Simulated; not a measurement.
# Sr2FeO4: one candidate structure

Where does Sr2FeO4 go from the start given, structure listed in a database for this formula (I4/mmm, No. 139)?

Program: an electronic-structure code. Level of theory: DFT PBE, scalar-relativistic, plane waves, PAW. These are calculated values, not measurements.

### 1 The starting structure

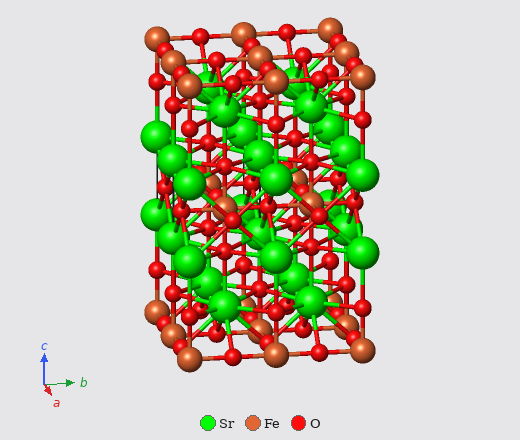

Start, viewed slightly off an axis; strontium green, iron orange, oxygen red. 2×2×1 cells are drawn. Atoms on the faces are drawn again on the opposite ones. The cell drawn here is the conventional one.

Coordinates:

```
CELL_PARAMETERS angstrom
-1.91985 1.91985 6.19082
1.91985 -1.91985 6.19082
1.91985 1.91985 -6.19082
ATOMIC_POSITIONS crystal
Sr 0.64235 0.64235 0.00000
Sr 0.35765 0.35765 0.00000
Fe 0.00000 0.00000 0.00000
O 0.84459 0.84459 0.00000
O 0.15541 0.15541 0.00000
O 0.50000 0.00000 0.50000
O 0.00000 0.50000 0.50000
```

### 2 A first look at the start

input.yaml reads:

```yaml
crystal:
  lattice:
    - [-1.919847633, 1.919847633, 6.1908245554]
    - [1.919847633, -1.919847633, 6.1908245554]
    - [1.919847633, 1.919847633, -6.1908245554]
  atoms:
    - { symbol: Sr, position: [0.64234767, 0.64234767, 0.0] }
    - { symbol: Sr, position: [0.35765233, 0.35765233, 0.0] }
    - { symbol: Fe, position: [0.0, 0.0, 0.0], spin: 4.0 }
    - { symbol: O, position: [0.8445904, 0.8445904, 0.0] }
    - { symbol: O, position: [0.1554096, 0.1554096, 0.0] }
    - { symbol: O, position: [0.5, 0.0, 0.5] }
    - { symbol: O, position: [0.0, 0.5, 0.5] }
basis:
  ecutwfc: 420
kpoints:
  mp_grid: { grid: [6, 6, 6] }
hamiltonian:
  xc: pbe
scf:
  occupations: { method: gaussian, width: 0.1 }
  lower_state_search: "off"
output:
  forces: true
  stress: true
  eigenvalues: true
  populations: true
magnetization:
  spin_polarized: true
```

Started as:

```console
dft run input.yaml --threads 1 --pin off --max-ram 2560MiB --backend cpu --events-out ev --progress --plain --runs-dir out
```

Output, cut to the lines that bear on the results:

```text
Warning: RAYON_NUM_THREADS=1 ignored (pool sized by the plan → 1); use --threads N
[...]
Pseudopotentials: kind: paw
Pseudopotential: Sr, paw, valence charge 10, recommended cutoff 420 eV (normal), Sr.paw
Pseudopotential: Fe, paw, valence charge 16, recommended cutoff 420 eV (normal), Fe.paw
Pseudopotential: O, paw, valence charge 6, recommended cutoff 420 eV (normal), O.paw
Functional definition: PBE
[...]
Crystal: 7 atoms, lattice volume = 91.273 Å³
Basis set: ecut = 420 eV, 1809 PW (Γ), FFT grids on a1+a3, a2+a3, a3, exchange–correlation on 54×54×96 points (8 copies of the dense FFT grid, shifted against one another)
Bands: 39, of which v1, the nominal top of the filled ones, is band 30 counted from 1 (29 counted from 0)
Symmetry: 16 space group operations
Space group: I4/mmm (ITA 139), of the structure as read, at distance tolerance 4.5e-5 Å
Magnetic group: BNS 139.531 (UNI 1191), of the structure as read, at distance tolerance 4.5e-5 Å
k-points: 30 of 216
[...]
Starting moments: Σ|m| = 4 μB on 1 of 7 sites
[...]
SCF iter   1: F=—  HF=-13845.541002 eV  |F-HF|=—  |Δ(HF+E_count)|=         —  Δρ=3.68e-2 (↑3.68e-2 ↓3.59e-2)  dr2=5.33e0  dr2_m=1.65e-1  M=3.793 μB ∫|m|=3.878 μB  β_m=0.30  ethr=3.10e-3  ⟨swp⟩=8.2  Hψ=11503  notcnv=0  defer=4
[...]
spin=Collinear: Resta preconditioning applied to the charge; magnetization (m = ρ↑ − ρ↓) channel mixes plain (no charge-response kernel on spin).
[...]
SCF iter  14: F=-13844.498161 eV  HF=-13844.498161 eV  |F-HF|=2.32e-8  |Δ(HF+E_count)|=   1.59e-8  Δρ=3.51e-6 (↑1.90e-6 ↓3.51e-6)  dr2=2.46e-8  dr2_m=6.80e-10  M=3.522 μB ∫|m|=3.610 μB  ethr=1.67e-10  ⟨swp⟩=2.6  Hψ=6505  notcnv=0
[...]
SCF converged after 14 iterations
Magnetization: 3.5225 μB (31.7612 up, 28.2388 down)
Absolute magnetization: 3.6150 μB (∫|ρ↑−ρ↓|, with the PAW one-centre terms)
Spin contamination: 0.0489 ħ² per cell (⟨S²⟩ above its minimum at these occupations)
[...]
Free energy (F): -13844.498161 eV
[...]
E sigma→0 (E₀):  -13844.494312 eV
Entropy (-TS):   -0.007697 eV (-1.100 meV/atom)
Fermi energy:    10.467143 eV
[...]
--- Forces (eV/Å), atoms counted from 1 ---
  atom   1  Sr    -0.00000000    -0.00000000    -0.08222544
  atom   2  Sr     0.00000000    -0.00000000     0.08222544
  atom   3  Fe    -0.00000000     0.00000000    -0.00000000
  atom   4  O      0.00000000    -0.00000000    -0.06703414
  atom   5  O      0.00000000     0.00000000     0.06703414
  atom   6  O      0.00000000     0.00000000    -0.00000000
  atom   7  O      0.00000000     0.00000000    -0.00000000
[...]
--- Stress (GPa, compression-positive) ---
        2.808174      -0.000000       0.000000
       -0.000000       2.808174       0.000000
        0.000000       0.000000       1.461089
  P = ⅓ Tr σ = 2.3591 GPa (23.591 kbar)
--- Band table (eV; the first three rows and the last of 60) ---
[...]
--- Löwdin populations: 7 sites ---
  site symbol       q [e]    m [muB]
     0     Sr      8.3006     0.0098
     1     Sr      8.3006     0.0098
     2     Fe     14.7205     2.7983
     3      O      7.0641     0.1235
     4      O      7.0641     0.1235
     5      O      6.9472     0.2148
     6      O      6.9472     0.2148
  spilling = 0.010927 (of n_electrons = 60.000000)
```

Wall time 16 s (1 thread of Intel Xeon Platinum 8375C at 2.90GHz (Ice Lake), shared host); peak memory 0.5 GiB.

Per atom:

```csv
atom,moment in the atom's sphere (μB),Löwdin electrons
Sr1,0.01,8.30
Sr2,0.01,8.30
Fe3,2.72,14.72
O4,0.08,7.06
O5,0.08,7.06
O6,0.14,6.95
O7,0.14,6.95
```

The Löwdin counts miss 0.66 of the 60 electrons, which the atomic orbitals do not span, so they are no charges.

From the probe: pressure 2.4 GPa, largest force 0.08 eV/Å, gap on this mesh none (metal). By this gap the next run takes a mesh of 14×14×14.

### 3 Full relaxation

input.yaml reads:

```yaml
crystal:
  lattice:
    - [-1.919847633, 1.919847633, 6.1908245554]
    - [1.919847633, -1.919847633, 6.1908245554]
    - [1.919847633, 1.919847633, -6.1908245554]
  atoms:
    - { symbol: Sr, position: [0.64234767, 0.64234767, 0.0] }
    - { symbol: Sr, position: [0.35765233, 0.35765233, 0.0] }
    - { symbol: Fe, position: [0.0, 0.0, 0.0], spin: 3.0 }
    - { symbol: O, position: [0.8445904, 0.8445904, 0.0] }
    - { symbol: O, position: [0.1554096, 0.1554096, 0.0] }
    - { symbol: O, position: [0.5, 0.0, 0.5], spin: 0.15 }
    - { symbol: O, position: [0.0, 0.5, 0.5], spin: 0.15 }
basis:
  ecutwfc: 420
kpoints:
  mp_grid: { grid: [14, 14, 14] }
hamiltonian:
  xc: pbe
scf:
  occupations: { method: gaussian, width: 0.1 }
output:
  forces: true
  stress: true
  eigenvalues: true
  populations: true
magnetization:
  spin_polarized: true
relax:
  adjacent_minimum: "off"
  f_tol: 0.01
  max_steps: 80
  cell: { stress_tol: 0.05 }
```

Started as:

```console
dft run input.yaml --threads 1 --pin off --max-ram 2560MiB --backend cpu --events-out ev --progress --plain --runs-dir out
```

Output:

```text
Warning: RAYON_NUM_THREADS=1 ignored (pool sized by the plan → 1); use --threads N
basis.fft_grid_basis auto: the FFT boxes are laid along the combinations [[1, 0, 1], [0, 1, 1], [0, 0, 1]] of the cell's own vectors, 3.840, 3.840 and 6.760 Å long. The dense box has 27×27×48 points. Along the cell's own vectors, as sized, it would have 48×48×48, 3.16 times as many. Of the 16 symmetry operations that the crystal satisfies within crystal.symmetry.tolerance (time reversal apart; of a slab, those that keep its plane) the dense box along the cell's own vectors carries 16, and the one as laid loses 12 of those. basis.fft_grid_basis: typed keeps the cell's own vectors: state it where this run's energies or levels are differenced outside the engine with another run's, or held beside a run that keeps those vectors.
Engine: dft, x86_64-unknown-linux-gnu
[... 5 set-up lines as earlier in the session ...]
  parameter kappa = 0.804
  parameter beta = 0.06672455060314922
  exchange = pbe_x(kappa = kappa, mu = beta*pi^2/3)
  correlation = pbe_c(beta = beta)
Crystal: 7 atoms, lattice volume = 91.273 Å³
Basis set: ecut = 420 eV, 1809 PW (Γ), FFT grids on a1+a3, a2+a3, a3, exchange–correlation on 54×54×96 points (8 copies of the dense FFT grid, shifted against one another)
Bands: 39, of which v1, the nominal top of the filled ones, is band 30 counted from 1 (29 counted from 0)
[... 2 set-up lines as earlier in the session ...]
Magnetic group: BNS 139.531 (UNI 1191), of the structure as read, at distance tolerance 4.5e-5 Å
k-points: 244 of 2744
Non-local potential: Sr, projectors of the file, l = 0: 3, l = 1: 2, l = 2: 2
Non-local potential: Fe, projectors of the file, l = 0: 3, l = 1: 2, l = 2: 3, l = 3: 1
Non-local potential: O, projectors of the file, l = 0: 2, l = 1: 2, l = 2: 1
PAW form: soft (Blöchl's): semilocal exchange-correlation on the pseudo side does not see the compensation charge
PAW one-centre angular grid: Sr, 110 points (default); XC on 64 Gauss nodes
PAW one-centre angular grid: Fe, 590 points (default); XC on 64 Gauss nodes
PAW one-centre angular grid: O, 110 points (default); XC on 64 Gauss nodes
Initial density: superposition of atomic densities (chi_scale 0.1, normalization cell, long waves kept (reshape's long-wave potential 0.14 eV rms))
Starting moments: Σ|m| = 3.3 μB on 3 of 7 sites
Initial wavefunctions: pseudopotential atomic-orbital guess
Functional: x = pbe(κ = 0.804, μ = 0.2195149727645171), c = pbe(β = 0.06672455060314922)
SCF iter   1: F=—  HF=-13844.378799 eV  |F-HF|=—  |Δ(HF+E_count)|=         —  Δρ=4.34e-2 (↑4.34e-2 ↓4.19e-2)  dr2=8.13e0  dr2_m=2.20e-1  M=3.271 μB ∫|m|=3.362 μB  β_m=0.30  ethr=3.10e-3  ⟨swp⟩=8.0  Hψ=93612  notcnv=0  defer=24
Mixer restart at iter 1: flushing history
preconditioner: auto → Kerker (q_TF=auto, 2.544 Å⁻¹)  [metal: Δε(μ)=0.000 eV  Ē_g=13.127 eV  σ=0.100 eV  W_gap=0.00  n_scr=32 (ndim 8)  ℏωp=26.9 eV  f_vac=0.000  D(μ)=2.98/eV (n_scr^D=24)]
spin=Collinear: Kerker preconditioning applied to the charge; magnetization (m = ρ↑ − ρ↓) channel mixes plain (no charge-response kernel on spin).
SCF iter   2: F=—  HF=-13843.174281 eV  |F-HF|=—  |Δ(HF+E_count)|=    1.20e0  Δρ=2.70e-2 (↑2.70e-2 ↓2.62e-2)  dr2=3.79e0  dr2_m=1.32e-1  M=3.319 μB ∫|m|=3.406 μB  β_m=0.54  ethr=3.10e-3  ⟨swp⟩=2.4  Hψ=32627  notcnv=0  defer=1581
SCF iter   3: F=—  HF=-13844.118681 eV  |F-HF|=—  |Δ(HF+E_count)|=   9.44e-1  Δρ=1.08e-2 (↑1.01e-2 ↓1.08e-2)  dr2=4.54e-1  dr2_m=1.46e-2  M=3.350 μB ∫|m|=3.454 μB  β_m=0.76  ethr=3.10e-3  ⟨swp⟩=3.0  Hψ=32603  notcnv=0  defer=1581
SCF iter   4: F=—  HF=-13844.518939 eV  |F-HF|=—  |Δ(HF+E_count)|=   4.00e-1  Δρ=6.02e-3 (↑6.02e-3 ↓4.45e-3)  dr2=6.00e-2  dr2_m=1.50e-3  M=3.360 μB ∫|m|=3.473 μB  β_m=0.75  ethr=7.56e-4  ⟨swp⟩=2.8  Hψ=38244  notcnv=0  defer=1701
SCF iter   5: F=—  HF=-13844.520617 eV  |F-HF|=—  |Δ(HF+E_count)|=         —  Δρ=4.40e-3 (↑1.87e-3 ↓4.40e-3)  dr2=3.48e-2  dr2_m=2.35e-3  M=3.349 μB ∫|m|=3.461 μB  β_m=0.75  ethr=9.99e-5  ⟨swp⟩=2.0  Hψ=32184  notcnv=0  defer=1701
Mixer restart at iter 5: flushing history
SCF iter   6: F=—  HF=-13844.526514 eV  |F-HF|=—  |Δ(HF+E_count)|=   5.90e-3  Δρ=2.72e-3 (↑2.72e-3 ↓1.80e-3)  dr2=1.25e-2  dr2_m=4.23e-4  M=3.346 μB ∫|m|=3.456 μB  β_m=0.67  ethr=5.80e-5  ⟨swp⟩=2.0  Hψ=35248  notcnv=0  defer=1701
SCF iter   7: F=—  HF=-13844.524879 eV  |F-HF|=—  |Δ(HF+E_count)|=   1.63e-3  Δρ=1.67e-3 (↑6.98e-4 ↓1.67e-3)  dr2=6.75e-3  dr2_m=3.38e-4  M=3.343 μB ∫|m|=3.453 μB  β_m=0.75  ethr=2.09e-5  ⟨swp⟩=2.0  Hψ=38526  notcnv=0  defer=1629
SCF iter   8: F=—  HF=-13844.525848 eV  |F-HF|=—  |Δ(HF+E_count)|=   9.69e-4  Δρ=6.39e-4 (↑6.39e-4 ↓6.18e-4)  dr2=1.74e-3  dr2_m=3.29e-5  M=3.341 μB ∫|m|=3.451 μB  β_m=0.64  ethr=1.12e-5  ⟨swp⟩=2.2  Hψ=29076  notcnv=0  defer=1629
SCF iter   9: F=—  HF=-13844.525917 eV  |F-HF|=—  |Δ(HF+E_count)|=   6.87e-5  Δρ=2.57e-4 (↑1.80e-4 ↓2.57e-4)  dr2=4.02e-4  dr2_m=6.10e-6  M=3.341 μB ∫|m|=3.451 μB  β_m=0.82  ethr=2.90e-6  ⟨swp⟩=2.0  Hψ=22894  notcnv=0  defer=1629
SCF iter  10: F=—  HF=-13844.526004 eV  |F-HF|=—  |Δ(HF+E_count)|=   8.68e-5  Δρ=9.54e-5 (↑9.25e-5 ↓9.54e-5)  dr2=1.18e-4  dr2_m=2.76e-7  M=3.342 μB ∫|m|=3.451 μB  β_m=0.89  ethr=6.71e-7  ⟨swp⟩=2.3  Hψ=25459  notcnv=0  defer=1631
SCF iter  11: F=—  HF=-13844.526033 eV  |F-HF|=—  |Δ(HF+E_count)|=   2.90e-5  Δρ=7.81e-5 (↑6.63e-5 ↓7.81e-5)  dr2=2.31e-5  dr2_m=1.61e-7  M=3.341 μB ∫|m|=3.451 μB  β_m=0.95  ethr=1.96e-7  ⟨swp⟩=2.0  Hψ=28140  notcnv=0  defer=1631
SCF iter  12: F=—  HF=-13844.526013 eV  |F-HF|=—  |Δ(HF+E_count)|=   1.95e-5  Δρ=3.32e-5 (↑2.72e-5 ↓3.32e-5)  dr2=3.45e-6  dr2_m=6.07e-8  M=3.341 μB ∫|m|=3.451 μB  β_m=0.88  ethr=3.84e-8  ⟨swp⟩=2.0  Hψ=25167  notcnv=0  defer=1631
SCF iter  13: F=—  HF=-13844.526013 eV  |F-HF|=—  |Δ(HF+E_count)|=   4.00e-8  Δρ=4.82e-6 (↑4.82e-6 ↓4.71e-6)  dr2=8.65e-8  dr2_m=1.12e-9  M=3.341 μB ∫|m|=3.451 μB  β_m=0.94  ethr=5.74e-9  ⟨swp⟩=2.1  Hψ=30516  notcnv=0  defer=1631
SCF iter  14: F=-13844.526013 eV  HF=-13844.526013 eV  |F-HF|=2.14e-8  |Δ(HF+E_count)|=   7.78e-8  Δρ=5.12e-6 (↑1.89e-6 ↓5.12e-6)  dr2=4.10e-8  dr2_m=3.91e-9  M=3.341 μB ∫|m|=3.451 μB  ethr=1.44e-10  ⟨swp⟩=10.5  Hψ=92263  notcnv=0
SCF 1 converged in 14 iterations: F = -13844.526013 eV  dr2 = 4.10e-8
relax step   1: F+E_penalty+E_count = -13844.52601341 eV  Δ(F+E_penalty+E_count) = +0.000e0 eV  max|allowed force component| = 7.827e-2 eV/Å  Δτ_max = 0.0000 Å  P = +1.782 GPa  Ω = 91.273 Å³  (14 SCF iters, dr2 threshold 1.00e-7 eV, accepted)
[... from here on, the SCF cycles and remarks between the steps are left out ...]
relax step   2: F+E_penalty+E_count = -13844.52915296 eV  Δ(F+E_penalty+E_count) = -3.140e-3 eV  max|allowed force component| = 3.615e-2 eV/Å  Δτ_max = 0.0109 Å  P = +0.300 GPa  Ω = 92.415 Å³  energy of the carried Pulay correction = -3.941e-3 eV  (10 SCF iters, dr2 threshold 7.00e-7 eV, accepted)
relax step   3: F+E_penalty+E_count = -13844.52936477 eV  Δ(F+E_penalty+E_count) = -2.118e-4 eV  max|allowed force component| = 7.279e-3 eV/Å  Δτ_max = 0.0028 Å  P = -0.016 GPa  Ω = 92.604 Å³  energy of the carried Pulay correction = -4.588e-3 eV  (8 SCF iters, dr2 threshold 7.00e-7 eV, accepted)
relax step   4: F+E_penalty+E_count = -13844.52949953 eV  Δ(F+E_penalty+E_count) = -1.348e-4 eV  max|allowed force component| = 4.151e-2 eV/Å  Δτ_max = 0.0035 Å  P = -0.025 GPa  Ω = 92.607 Å³  energy of the carried Pulay correction = -4.596e-3 eV  (8 SCF iters, dr2 threshold 1.92e-7 eV, accepted)
relax step   5: F+E_penalty+E_count = -13844.52955812 eV  Δ(F+E_penalty+E_count) = -5.859e-5 eV  max|allowed force component| = 1.338e-2 eV/Å  Δτ_max = 0.0018 Å  P = -0.034 GPa  Ω = 92.623 Å³  energy of the carried Pulay correction = -4.653e-3 eV  (7 SCF iters, dr2 threshold 1.08e-7 eV, accepted)
relax step   6: F+E_penalty+E_count = -13844.52957992 eV  Δ(F+E_penalty+E_count) = -2.180e-5 eV  max|allowed force component| = 3.568e-3 eV/Å  Δτ_max = 0.0007 Å  P = -0.012 GPa  Ω = 92.622 Å³  energy of the carried Pulay correction = -4.649e-3 eV  (9 SCF iters, dr2 threshold 1.27e-8 eV, accepted)
relax step   7: F+E_penalty+E_count = -13844.53468137 eV  Δ(F+E_penalty+E_count) = -5.101e-3 eV  max|allowed force component| = 3.670e-3 eV/Å  Δτ_max = 0.0000 Å  P = +0.079 GPa  Ω = 92.622 Å³  stress off target by 9.93e-2 GPa  SCF on the basis re-selected at this cell (its energy is not comparable with the rows above)  (10 SCF iters)
relax step   8: F+E_penalty+E_count = -13844.53444426 eV  Δ(F+E_penalty+E_count) = +2.371e-4 eV  max|allowed force component| = 4.839e-4 eV/Å  Δτ_max = 0.0009 Å  P = -0.000 GPa  Ω = 92.702 Å³  energy of the carried Pulay correction = -2.697e-4 eV  (9 SCF iters, dr2 threshold 2.46e-8 eV, accepted)
relax step   9: F+E_penalty+E_count = -13844.53471487 eV  Δ(F+E_penalty+E_count) = -2.706e-4 eV  max|allowed force component| = 5.479e-4 eV/Å  Δτ_max = 0.0000 Å  P = +0.002 GPa  Ω = 92.702 Å³  stress off target by 4.16e-3 GPa  SCF on the basis re-selected at this cell (its energy is not comparable with the rows above)  (7 SCF iters)
basis re-selected at this cell: Δ(F+E_penalty+E_count) = -2.706e-4 eV, ΔP = +0.002 GPa vs the last step (what re-selecting the basis moved, of the pressure what is left beyond the Pulay correction that the steps carried, after the strain that the cell walked since its last selection, with what the two solves' SCF thresholds leave and, on support functions, any second-order correction that the steps lacked; it is no measure of the basis error at this ecutwfc). This SCF's stress stands 4.16e-3 GPa from its target on what of the cell is left free (relax.cell.stress_tol is 5.00e-2 GPa) and its largest allowed force component is 5.48e-4 eV/Å (relax.f_tol is 1.00e-2 eV/Å): within both
SCF converged after 7 iterations
Magnetization: 3.3750 μB (31.6875 up, 28.3125 down)
Absolute magnetization: 3.4950 μB (∫|ρ↑−ρ↓|, with the PAW one-centre terms)
Spin contamination: 0.0518 ħ² per cell (⟨S²⟩ above its minimum at these occupations)
Per-site moments (μB) at R_I (Å): [(0.005146506002938622, 1.038456505590422), (0.005146506002938735, 1.0384565055904214), (2.638915272328755, 0.7938972134538349), (0.07944837154629102, 0.7938972134538349), (0.07944837154629114, 0.7938972134538357), (0.11604092137897083, 0.7977854009408735), (0.11604092137897097, 0.7977854009408735)]
Free energy (F): -13844.534715 eV
Harris-Foulkes:  -13844.534715 eV  (|F-HF|=1.27e-11)
Internal energy: -13844.525539 eV  (E = F + TS)
E sigma→0 (E₀):  -13844.530127 eV
Entropy (-TS):   -0.009176 eV (-1.311 meV/atom)
Fermi energy:    10.363892 eV
--- Per-component energies (eV) ---
  E_band       = -444.379879
  E_kinetic    = 1536.810671
  E_local      = -6165.163464  (includes V_loc(G=0)·N_el)
  E_nonlocal   = 812.787429
  E_hartree    = 2370.134086
  E_xc         = -762.366898
  E_vxc        = -856.119077  (∫ρ·V_xc dr)
  E_paw        = -7382.334884  (= ΣΔE_a)
  E_vpaw       = -512.974592  (= ΣTr[D̂ρ^β])
  E_aug_tail   = 0.010955  (compensation charges beyond the density's cutoff)
  E_ewald      = -4254.403434
  E_smearing   = -0.009176  (= −TS)
  E_closure    = -0.000000  (closes the sum)
  Σ components = -13844.534715   (vs F -13844.534715, Δ=0.00e0)
--- Forces (eV/Å), atoms counted from 1 ---
  atom   1  Sr     0.00000000     0.00000000     0.00054792
  atom   2  Sr    -0.00000000     0.00000000    -0.00054792
  atom   3  Fe     0.00000000     0.00000000    -0.00000000
  atom   4  O     -0.00000000    -0.00000000    -0.00003279
  atom   5  O      0.00000000    -0.00000000     0.00003279
  atom   6  O      0.00000000     0.00000000     0.00000000
  atom   7  O      0.00000000     0.00000000     0.00000000
  max |Σ_I F_I| component: 8.24e-18 eV/Å
--- Stress (GPa, compression-positive) ---
        0.004156       0.000000       0.000000
        0.000000       0.004156      -0.000000
        0.000000      -0.000000      -0.003093
  P = ⅓ Tr σ = 0.0017 GPa (0.017 kbar)
--- Band table (eV; the first three rows and the last of 488) ---
  k-point 0 ↑: bands = ["-80.1123", "-46.2623", "-46.0095", "-46.0095", "-23.3422", "-23.2538", "-8.8870", "-7.4280", "-7.2793", "-6.9673", "-5.3155", "-5.3155", "-5.2680", "-5.2680", "-4.9822", "-4.7715", "5.0945", "5.3458", "5.3458", "5.8006", "5.8006", "5.9920", "6.5816", "7.2238", "7.8435", "7.8832", "7.8832", "8.5751", "8.6750", "8.6750", "8.6840", "8.6840", "9.6724", "13.9108", "14.6467", "15.3671", "15.8979", "16.6152", "16.6152"]
[... 3 lines left out ...]
--- Relaxed structure (7 steps of the walk, 7 accepted, 2 SCFs on fresh bases) ---
  F+E_penalty+E_count = -13844.53471487 eV   max|allowed force component| = 5.479e-4 eV/Å   (the final SCF, on the basis selected at the relaxed cell)
  cell:  # Å, volume = 92.7023 Å³
    - [-1.9340252144021173, 1.9340252144021173, 6.195927098742102]
    - [1.9340252144021173, -1.9340252144021173, 6.195927098742102]
    - [1.9340252144021173, 1.9340252144021173, -6.195927098742102]
  atoms:
    - { symbol: Sr, position: [0.6415330949562575, 0.6415330949562575, 4.752808794069681e-35] }
    - { symbol: Sr, position: [0.3584669050437425, 0.3584669050437425, 4.5185845163030066e-35] }
    - { symbol: Fe, position: [2.752050644954141e-20, 2.752050644954141e-20, 5.598036394695394e-38] }
    - { symbol: O, position: [0.8446883513418546, 0.8446883513418546, -1.8855001745678152e-35] }
    - { symbol: O, position: [0.15531164865814545, 0.15531164865814545, -3.7338833249491985e-35] }
    - { symbol: O, position: [0.5, 2.7520506449541395e-20, 0.5] }
    - { symbol: O, position: [2.7520506449541413e-20, 0.5, 0.5] }
--- Löwdin populations: 7 sites ---
  site symbol       q [e]    m [muB]
     0     Sr      8.3017     0.0099
     1     Sr      8.3017     0.0099
     2     Fe     14.7365     2.7190
     3      O      7.0589     0.1238
     4      O      7.0589     0.1238
     5      O      6.9452     0.1814
     6      O      6.9452     0.1814
  spilling = 0.010864 (of n_electrons = 60.000000)
```

Wall time 13 min (1 thread of Intel Xeon Platinum 8375C at 2.90GHz (Ice Lake), shared host); peak memory 1.3 GiB.

Step by step:

```csv
step,E - E(step 1) (eV/cell),largest force component (eV/Å),pressure (GPa),volume (Å³)
1,0.0000,0.0783,1.78,91.27
2,-0.0031,0.0362,0.30,92.42
3,-0.0034,0.0073,-0.02,92.60
4,-0.0035,0.0415,-0.03,92.61
5,-0.0035,0.0134,-0.03,92.62
6,-0.0036,0.0036,-0.01,92.62
7,-0.0087,0.0037,0.08,92.62
8,-0.0084,0.0005,0.00,92.70
9,-0.0087,0.0005,0.00,92.70
```

Step 1 is the start. Steps 7, 9 each repeat the geometry before them on a plane-wave basis chosen anew, so the energy can jump there without any move.

Lengths and angles in the start's conventional setting:

|  | before | after | change |
| --- | --- | --- | --- |
| a (Å) | 3.840 | 3.868 | +0.7 % |
| b (Å) | 3.840 | 3.868 | +0.7 % |
| c (Å) | 12.382 | 12.392 | +0.1 % |
| volume (Å³/atom) | 13.04 | 13.24 | +1.6 % |
| shortest distance (Å) | 1.920 | 1.925 | +0.2 % |
| space group (0.01 Å) | I4/mmm | I4/mmm | same |

Forces and stress were held to the start's 16 operations: a distortion of lower symmetry was not tested.

Per atom:

| atom | moment in the atom's sphere (μB) | Löwdin electrons |
| --- | --- | --- |
| Sr1 | 0.01 | 8.30 |
| Sr2 | 0.01 | 8.30 |
| Fe3 | 2.64 | 14.74 |
| O4 | 0.08 | 7.06 |
| O5 | 0.08 | 7.06 |
| O6 | 0.12 | 6.95 |
| O7 | 0.12 | 6.95 |

The Löwdin counts miss 0.65 of the 60 electrons, which the atomic orbitals do not span, so they are no charges.

[end of part 1 of 2]
